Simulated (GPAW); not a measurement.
# A resonance of the Ti K edge of Ti2O (P-3m1) against bond length

The cell was scaled uniformly, with the atoms at fixed fractional places, and the Ti K spectrum of atom 1 (3 O at 2.14 Å (pyramidal, site symmetry 3m) at V × 1) was computed each time (GPAW, LDA, excited-electron core hole (neutral cell), 12-atom cell with 5.5 Å between holes, 4×4×4 k points, dipole transitions, Gaussian full width 0.94 eV up to 4 eV, rising linearly to 3.5 eV at 25 eV). One of the maxima over 12 eV that can be followed through the series is drawn at random; its energy counts from each run's own zero, the lowest empty level, and is refined by a parabola through three grid points.

| volume | nearest distance R (Å) | maximum (eV) |
| --- | --- | --- |
| V × 0.94 | 2.093 | 14.18 |
| V × 1 | 2.137 | 13.46 |
| V × 1.06 | 2.179 | 12.86 |
| V × 1.09 | 2.199 | ? |

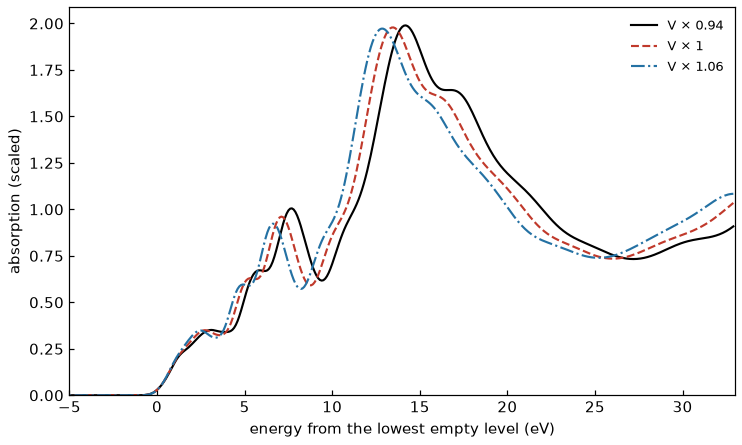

The spectra of the runs whose value is given.

**Question.** A scattering resonance should follow E = a + b/R². Fit this to the given rows and predict the maximum at V × 1.09.

With x = 1/R²: 0.22828, 0.21897 and 0.21061 Å⁻², mean 0.21929; the mean of E is 13.500 eV. Σ(x − x̄)(E − Ē) = 0.01168 and Σ(x − x̄)² = 0.0001563, so b = 74.8 eV Å² and a = 13.500 − 74.8 × 0.21929 = -2.89 eV. The line passes the given rows within 0.02 eV. At R = 2.199 Å, x = 0.20680 and E = 12.57 eV. The run gives 12.58 eV: the extrapolation misses by -0.01 eV, against a total move of 1.60 eV over the series. The offset a shouldn't be read as the rule's energy origin: the zero itself moves with volume. Over so small a range of R any smooth trend fits this form. The unit cell's mesh shows no gap over 0.35 eV. That is right for a metallic compound; for a small-gap or correlated insulator it would be the fault of the functional or of the assumed magnetic order, and the hole would be screened too well. Quadrupole 1s→3d transitions, which feed the pre-edge, are not in the dipole spectrum.

Wall times in the study that this comes from, which may hold more runs than are used here (GPAW, LDA, Ti2O, cutoff 500 eV), all on 2 MPI ranks of Arm Neoverse V1, shared host:

| run | atoms | k-mesh | spectrum's k-mesh | empty bands | core hole | wall time |
| --- | --- | --- | --- | --- | --- | --- |
| SCF | 3 | 10×10×5 | – | – | – | 33 s |
| core-level spectrum | 12 | 4×4×4 | 4×4×4 | 126 | XCH | 6.4 min |
| core-level spectrum | 12 | 4×4×4 | 4×4×4 | 121 | XCH | 7.2 min |
| core-level spectrum | 12 | 4×4×4 | 4×4×4 | 131 | XCH | 7.3 min |
| core-level spectrum | 12 | 4×4×4 | 4×4×4 | 133 | XCH | 7.3 min |

[Hosts, paths, dates, database ids (printed as entryN), source tags and the programs' standing remarks are cut or masked in the printed files.]

[Lists of maxima count a maximum above −3 eV only where it reaches 4 % of the highest in the window and stands out from its surroundings by 2 % of it (1.5 % where it reaches 55 %); shoulders and weaker maxima are passed over, and of the rest the first, up to two pre-edge ones and the few strongest are named.]
